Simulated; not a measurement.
# Density of states of Cu₃Au

Auricupride (Cu₃Au) (space group Pm3̄m, No. 221), a = 3.740 Å. Calculated with the PBEsol functional (a plane-wave cutoff of 420 eV and 10 × 10 × 10 k-points); the density of states was taken on 16 × 16 × 16 k-points. Zero is the Fermi level. Much of the empty weight without a curve is what the projection leaves unassigned; the run counts them as Au 6p and Cu 4p, though other empty shells have a part in them.

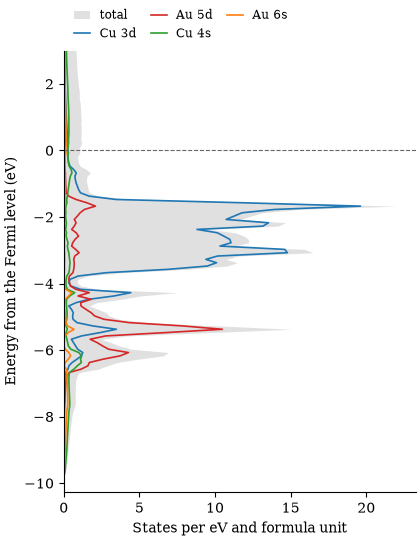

At the Fermi level the density of states is 1.0 states per eV and formula unit, a mix of Cu 4s (27 %), Cu 3d (26 %) and Au 6s (13 %). From the Fermi level filled states run without a break down to −9.7 eV; the lowest 1 eV of this range is mainly Cu 4s (68 %) with Au 6s (30 %). The tallest filled peak in the plot stands near −1.7 eV and is mainly Cu 3d (88 %). Between −9.7 and −0.1 eV lie 9.8 filled Cu 3d states per atom, on average at −2.7 eV.

PBEsol puts filled localised shells such as Au 5d too close to the Fermi level. Spin–orbit coupling is left out; it splits the Au 5d level in two, over 1 eV apart.

The run (SCF, bands and DOS, PBEsol, Cu3Au, 4 atoms, k-mesh 10×10×10, cutoff 420 eV, dense mesh 16×16×16) took 7 s on 4 threads of Intel Xeon at 2.60GHz (Ice Lake), shared host.
